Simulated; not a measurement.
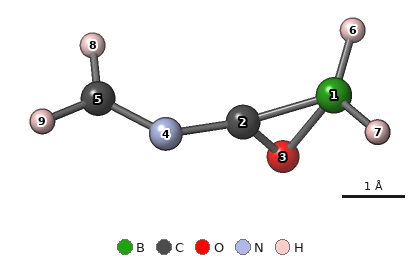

The input geometry (ball-and-stick view, seen at a tilt; atoms are numbered from 1 in the order of the input).

Molecular dynamics of C$_{2}$H$_{4}$BNO (part 1 of 2)

C$_{2}$H$_{4}$BNO, computed with UKS revPBE-d3bj/def2-SVP.

The geometry comes from this level: PBE0-D4/def2-TZVP. Figures and captions count atoms from 1; the log counts them from 0 in places.

The input
```yaml
crystal:
  periodic: [false, false, false]
  atoms:
    - {symbol: B, position_ang: [1.011222, 0.876024, -1.256087]}
    - {symbol: C, position_ang: [0.338273, -0.121942, -0.304570]}
    - {symbol: O, position_ang: [0.358978, -0.634143, -1.455730]}
    - {symbol: N, position_ang: [-0.028448, -0.676865, 0.820458]}
    - {symbol: C, position_ang: [-1.070928, -0.696569, 1.519348]}
    - {symbol: H, position_ang: [0.328584, 1.746737, -1.709404]}
    - {symbol: H, position_ang: [2.203904, 0.887034, -1.311783]}
    - {symbol: H, position_ang: [-1.994542, -0.205596, 1.208689]}
    - {symbol: H, position_ang: [-1.058643, -1.220879, 2.471980]}
basis:
  gaussian: {orbitals: def2-SVP}
magnetization: {spin_polarized: true, initial_magnetization: 0}
hamiltonian: {xc: {name: revPBE}, dispersion: d3bj}
md: {timestep: 1 fs, n_steps: 30, ensemble: nvt_langevin, temperature: 1000, initial_velocities: maxwell_boltzmann, friction: 0.01, seed: 139}
```

Machine: 2 threads of Arm Neoverse V2, 23 GiB of memory available, shared host.

Launched with:
```bash
dft run in.yaml --threads 2 --pin off --events-out ev --progress --plain --max-ram 4352MiB
```

Log
```
Functional definition: revPBE
  name "revPBE"
  cite "Zhang & Yang, Phys. Rev. Lett. 80, 890 (1998) doi:10.1103/PhysRevLett.80.890"
  cite "Perdew, Burke & Ernzerhof, Phys. Rev. Lett. 77, 3865 (1996) doi:10.1103/PhysRevLett.77.3865"
  parameter kappa = 1.245
  parameter beta = 0.06672455060314922
  exchange = pbe_x(kappa = kappa, mu = beta*pi^2/3)
  correlation = pbe_c(beta = beta)
1017 factors; their error is unknown
mean field evaluation 1: about -6339.5809 eV, gradient 3.1e1 eV
mean field evaluation 2: about -6335.3532 eV, gradient 4.5e1 eV
mean field evaluation 4: about -6344.3583 eV, gradient 3.3e0 eV
mean field evaluation 8: about -6344.4063 eV, gradient 2.2e-2 eV
mean field evaluation 16: about -6344.3566 eV, gradient 2.5e-5 eV
mean field -6344.35656560 eV, -233.1508034266 hartree, gradient 2.5e-5 eV, S^2 0.000000; 0 other end points of the search recorded, 0 dependent functions left out
the calculation of the forces begins
reference -6344.35660686 eV, -233.1508049427 hartree; 18, 18 occupied and 72, 72 virtual orbitals, 1017 factors
md step     0: t =     0.00 fs  T =   888.9 K  F+E_penalty+E_count = -6344.74515512 eV  E_kin = 1.034080 eV  (32 SCF iters)
these checks for a lower state are left out or cut short: starts, cluster_reference, orbital_swaps, neighbouring_geometries, increment
1017 factors; their error is unknown
mean field -6344.20370191 eV, -233.1451857896 hartree, gradient 1.7e-5 eV, S^2 0.000000; 0 other end points of the search recorded, 0 dependent functions left out
the calculation of the forces begins
reference -6344.20374314 eV, -233.1451873047 hartree; 18, 18 occupied and 72, 72 virtual orbitals, 1017 factors
md step     1: t =     1.00 fs  T =   729.2 K  F+E_penalty+E_count = -6344.59265592 eV  E_kin = 0.848319 eV  (34 SCF iters, 3 dispersion substeps)
[... from here on the SCF iterations and repeated set-up lines of each step are left out, up to the last step ...]
md step     2: t =     2.00 fs  T =   621.5 K  F+E_penalty+E_count = -6344.36773472 eV  E_kin = 0.723024 eV  (34 SCF iters, 3 dispersion substeps)
md step     3: t =     3.00 fs  T =   577.5 K  F+E_penalty+E_count = -6344.28962499 eV  E_kin = 0.671854 eV  (34 SCF iters, 3 dispersion substeps)
md step     4: t =     4.00 fs  T =   692.1 K  F+E_penalty+E_count = -6344.34442857 eV  E_kin = 0.805102 eV  (35 SCF iters, 3 dispersion substeps)
md step     5: t =     5.00 fs  T =   735.0 K  F+E_penalty+E_count = -6344.31462757 eV  E_kin = 0.855101 eV  (35 SCF iters, 3 dispersion substeps)
md step     6: t =     6.00 fs  T =   598.7 K  F+E_penalty+E_count = -6344.17869563 eV  E_kin = 0.696545 eV  (35 SCF iters, 3 dispersion substeps)
md step     7: t =     7.00 fs  T =   476.1 K  F+E_penalty+E_count = -6344.03296869 eV  E_kin = 0.553817 eV  (35 SCF iters, 3 dispersion substeps)
md step     8: t =     8.00 fs  T =   393.2 K  F+E_penalty+E_count = -6343.96335963 eV  E_kin = 0.457440 eV  (35 SCF iters, 3 dispersion substeps)
md step     9: t =     9.00 fs  T =   437.7 K  F+E_penalty+E_count = -6344.01638162 eV  E_kin = 0.509245 eV  (35 SCF iters, 3 dispersion substeps)
md step    10: t =    10.00 fs  T =   562.4 K  F+E_penalty+E_count = -6344.15348345 eV  E_kin = 0.654213 eV  (35 SCF iters, 3 dispersion substeps)
md step    11: t =    11.00 fs  T =   682.7 K  F+E_penalty+E_count = -6344.27701145 eV  E_kin = 0.794196 eV  (35 SCF iters, 3 dispersion substeps)
md step    12: t =    12.00 fs  T =   756.6 K  F+E_penalty+E_count = -6344.28930593 eV  E_kin = 0.880155 eV  (35 SCF iters, 3 dispersion substeps)
md step    13: t =    13.00 fs  T =   744.0 K  F+E_penalty+E_count = -6344.27475409 eV  E_kin = 0.865472 eV  (35 SCF iters, 3 dispersion substeps)
md step    14: t =    14.00 fs  T =   783.1 K  F+E_penalty+E_count = -6344.35434190 eV  E_kin = 0.910960 eV  (35 SCF iters, 3 dispersion substeps)
md step    15: t =    15.00 fs  T =   946.2 K  F+E_penalty+E_count = -6344.40610047 eV  E_kin = 1.100744 eV  (34 SCF iters, 3 dispersion substeps)
md step    16: t =    16.00 fs  T =   973.5 K  F+E_penalty+E_count = -6344.33893172 eV  E_kin = 1.132542 eV  (34 SCF iters, 3 dispersion substeps)
md step    17: t =    17.00 fs  T =   868.2 K  F+E_penalty+E_count = -6344.19708840 eV  E_kin = 1.010017 eV  (35 SCF iters, 3 dispersion substeps)
md step    18: t =    18.00 fs  T =   713.6 K  F+E_penalty+E_count = -6344.06999462 eV  E_kin = 0.830199 eV  (33 SCF iters, 3 dispersion substeps)
md step    19: t =    19.00 fs  T =   663.0 K  F+E_penalty+E_count = -6344.00518841 eV  E_kin = 0.771290 eV  (35 SCF iters, 3 dispersion substeps)
md step    20: t =    20.00 fs  T =   688.8 K  F+E_penalty+E_count = -6343.99167479 eV  E_kin = 0.801257 eV  (34 SCF iters, 3 dispersion substeps)
md step    21: t =    21.00 fs  T =   814.5 K  F+E_penalty+E_count = -6344.01431852 eV  E_kin = 0.947579 eV  (35 SCF iters, 3 dispersion substeps)
md step    22: t =    22.00 fs  T =   863.8 K  F+E_penalty+E_count = -6344.03082749 eV  E_kin = 1.004885 eV  (35 SCF iters, 3 dispersion substeps)
md step    23: t =    23.00 fs  T =   779.0 K  F+E_penalty+E_count = -6343.97170613 eV  E_kin = 0.906269 eV  (36 SCF iters, 3 dispersion substeps)
md step    24: t =    24.00 fs  T =   664.6 K  F+E_penalty+E_count = -6343.82496537 eV  E_kin = 0.773165 eV  (36 SCF iters, 3 dispersion substeps)
md step    25: t =    25.00 fs  T =   622.0 K  F+E_penalty+E_count = -6343.73998209 eV  E_kin = 0.723600 eV  (36 SCF iters, 3 dispersion substeps)
md step    26: t =    26.00 fs  T =   663.1 K  F+E_penalty+E_count = -6343.85454868 eV  E_kin = 0.771372 eV  (35 SCF iters, 3 dispersion substeps)
md step    27: t =    27.00 fs  T =   824.4 K  F+E_penalty+E_count = -6344.01784520 eV  E_kin = 0.959087 eV  (36 SCF iters, 3 dispersion substeps)
md step    28: t =    28.00 fs  T =   805.6 K  F+E_penalty+E_count = -6344.03321609 eV  E_kin = 0.937172 eV  (35 SCF iters, 3 dispersion substeps)
md step    29: t =    29.00 fs  T =   671.9 K  F+E_penalty+E_count = -6343.93658670 eV  E_kin = 0.781660 eV  (35 SCF iters, 3 dispersion substeps)
these checks for a lower state are left out or cut short: starts, cluster_reference, orbital_swaps, neighbouring_geometries, increment
1017 factors; their error is unknown
mean field -6343.47768838 eV, -233.1185052844 hartree, gradient 2.1e-5 eV, S^2 0.000000; 0 other end points of the search recorded, 0 dependent functions left out
the calculation of the forces begins
reference -6343.47773050 eV, -233.1185068323 hartree; 18, 18 occupied and 72, 72 virtual orbitals, 1017 factors
1017 factors; their error is unknown
mean field evaluation 256: about -6343.5268 eV, gradient 1.2e-1 eV
mean field -6343.47768838 eV, -233.1185052844 hartree, gradient 2.4e-5 eV, S^2 0.000000; 1 other end points of the search recorded, 0 dependent functions left out
the calculation of the forces begins
reference -6343.47773050 eV, -233.1185068323 hartree; 18, 18 occupied and 72, 72 virtual orbitals, 1017 factors
md step    30: t =    30.00 fs  T =   616.7 K  F+E_penalty+E_count = -6343.86408013 eV  E_kin = 0.717405 eV  (34 SCF iters, 3 dispersion substeps)
```

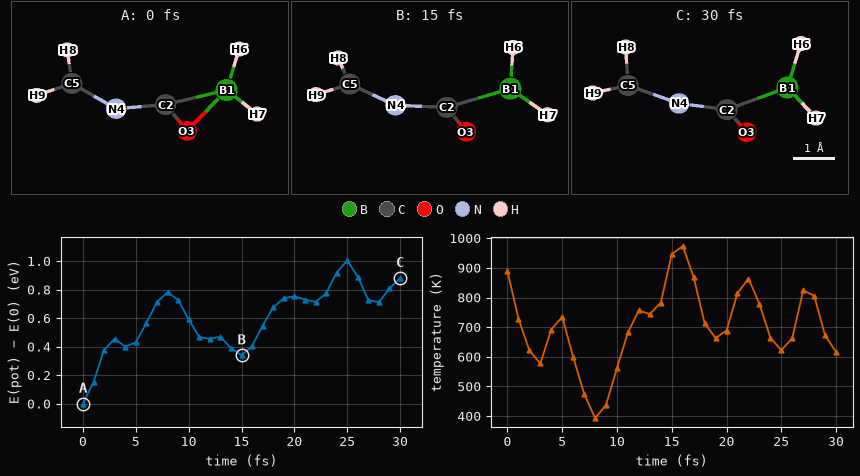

Frames of the molecular dynamics (ball-and-stick, seen at a tilt) above the curves, on which the letters mark them. The trajectory kept here has 31 frames over 30 fs. The temperature starts at 889 K, ranges from 393 to 974 K and averages 761 K over the second half. The potential energy ends 0.881 eV above its first value. After an unweighted best fit of the last frame on the first, the root-mean-square displacement is 0.16 Å, and H6 has moved furthest (0.26 Å).

```
Total energy: -6343.86412225 eV, -233.1327064672 hartree
Atom 0 at     1.108638     0.856411    -1.126139 Å, force     2.170913    -3.586694     0.484901 eV/Å
Atom 1 at     0.411067    -0.328171    -0.352995 Å, force    -0.488082     1.999320    -0.952126 eV/Å
Atom 2 at     0.133848    -0.562823    -1.602451 Å, force     0.282661     0.486939     0.410190 eV/Å
Atom 3 at    -0.052489    -0.765005     0.745817 Å, force    -2.887145    -2.560300     2.544465 eV/Å
Atom 4 at    -1.133579    -0.973128     1.510736 Å, force     0.934982     3.409848    -2.073860 eV/Å
Atom 5 at     0.866205     1.960170    -1.045408 Å, force    -1.323610     2.022026    -0.229464 eV/Å
Atom 6 at     2.295565     0.520523    -1.312059 Å, force    -0.475886     0.266426    -0.227955 eV/Å
Atom 7 at    -2.019249    -0.162419     1.332827 Å, force     1.475539    -1.963116     0.429328 eV/Å
Atom 8 at    -1.144968    -1.561818     2.453892 Å, force     0.310628    -0.074449    -0.385478 eV/Å
Dipole moment:    -0.507553    -0.175305     0.718979 e Å
```

Trajectory as extended XYZ (Å, eV, eV/Å), 22 of the 31 frames kept, from step=0 to step=30
```
9
Properties=species:S:1:pos:R:3:forces:R:3 step=0 time_fs=0.0 energy=-6344.74515 temperature=888.9
B     1.0112    0.8760   -1.2561    0.1290   0.2130  -0.1050
C     0.3383   -0.1219   -0.3046    0.0625   0.3223   0.8692
O     0.3590   -0.6341   -1.4557   -0.0584  -0.7569  -1.3199
N    -0.0284   -0.6769    0.8205    0.9763  -0.0683  -0.3614
C    -1.0709   -0.6966    1.5193   -0.7168  -0.1168   0.6630
H     0.3286    1.7467   -1.7094   -0.3037   0.4051  -0.1811
H     2.2039    0.8870   -1.3118    0.5404   0.0205  -0.0144
H    -1.9945   -0.2056    1.2087   -0.5756   0.2823  -0.1610
H    -1.0586   -1.2209    2.4720   -0.0538  -0.3011   0.6107
9
Properties=species:S:1:pos:R:3:forces:R:3 step=1 time_fs=1.0 energy=-6344.59266 temperature=729.2
B     1.0157    0.8757   -1.2434    1.1039  -0.3797  -0.0822
C     0.3466   -0.1171   -0.3116   -0.2583   0.0015   1.5496
O     0.3477   -0.6316   -1.4549   -0.0376  -0.9378  -1.6155
N    -0.0287   -0.6758    0.8149    0.5774   0.0603   0.1045
C    -1.0759   -0.6963    1.5241    1.5709  -1.4310   1.3215
H     0.3633    1.6978   -1.7033   -1.1292   1.4419  -0.6442
H     2.2044    0.8987   -1.3738    0.5141  -0.0670   0.1316
H    -1.9654   -0.2570    1.2070   -2.2946   1.1965  -0.6903
H    -1.0574   -1.2454    2.4895   -0.0467   0.1152  -0.0748
9
Properties=species:S:1:pos:R:3:forces:R:3 step=3 time_fs=3.0 energy=-6344.28963 temperature=577.5
B     1.0256    0.8719   -1.2169    2.7744  -0.4833  -0.6791
C     0.3604   -0.1101   -0.3207   -0.7440  -0.5973   2.1398
O     0.3269   -0.6276   -1.4572    0.0224  -1.0789  -1.8376
N    -0.0312   -0.6710    0.7993   -0.5274   0.1231   1.4780
C    -1.0858   -0.6986    1.5369    3.4415  -2.2425   1.2003
H     0.4078    1.6480   -1.7149   -1.9207   2.3813  -1.0438
H     2.2237    0.9266   -1.4938   -0.1128  -0.2627   0.5594
H    -1.9761   -0.3204    1.1883   -2.8927   1.4410  -0.8234
H    -1.0573   -1.2892    2.5209   -0.0406   0.7194  -0.9935
9
Properties=species:S:1:pos:R:3:forces:R:3 step=4 time_fs=4.0 energy=-6344.34443 temperature=692.1
B     1.0322    0.8687   -1.2049    2.6004   0.4404  -1.6080
C     0.3662   -0.1087   -0.3211   -0.8634  -0.8483   1.9607
O     0.3164   -0.6261   -1.4601    0.0632  -0.9989  -1.7079
N    -0.0333   -0.6695    0.7908   -0.9896   0.0865   2.1790
C    -1.0864   -0.7012    1.5442    2.0059  -1.6432   0.2280
H     0.4051    1.6593   -1.7318   -1.4342   1.7413  -0.5492
H     2.2283    0.9378   -1.5547   -0.3410  -0.3440   0.7851
H    -2.0266   -0.3364    1.1650   -1.0214   0.6742  -0.0559
H    -1.0578   -1.3076    2.5319   -0.0197   0.8921  -1.2316
9
Properties=species:S:1:pos:R:3:forces:R:3 step=6 time_fs=6.0 energy=-6344.17870 temperature=598.7
B     1.0518    0.8631   -1.1857    1.3319   2.3632  -3.4605
C     0.3782   -0.1112   -0.3147   -0.9276  -1.2446   0.7615
O     0.2954   -0.6247   -1.4715    0.2069  -0.5043  -0.8602
N    -0.0403   -0.6701    0.7782   -1.5466  -0.0140   3.2149
C    -1.0845   -0.7081    1.5567   -0.4851  -0.5535  -1.8134
H     0.3630    1.7315   -1.7666    0.0253  -0.1077   0.8017
H     2.2242    0.9447   -1.6665   -0.5531  -0.4145   1.1422
H    -2.1426   -0.3654    1.1197    1.8287  -0.1905   1.0818
H    -1.0725   -1.3139    2.5243    0.1196   0.6660  -0.8681
9
Properties=species:S:1:pos:R:3:forces:R:3 step=7 time_fs=7.0 energy=-6344.03297 temperature=476.1
B     1.0636    0.8632   -1.1809    0.7601   2.6670  -3.8046
C     0.3831   -0.1159   -0.3105   -0.8695  -1.2577  -0.0141
O     0.2841   -0.6248   -1.4794    0.3139  -0.1964  -0.3496
N    -0.0452   -0.6718    0.7743   -1.6949  -0.0614   3.5160
C    -1.0859   -0.7119    1.5619   -0.8700  -0.1072  -2.7779
H     0.3392    1.7709   -1.7712    0.5031  -0.6682   1.1627
H     2.2235    0.9388   -1.7034   -0.6065  -0.4009   1.2352
H    -2.1752   -0.3808    1.1097    2.2929  -0.2462   1.2603
H    -1.0786   -1.3093    2.5038    0.1709   0.2711  -0.2279
```

The run behind this (9 atoms in its input) took 55 s (wall time) on 2 threads of Arm Neoverse V2. The machine was shared with other jobs. The program was a development build.
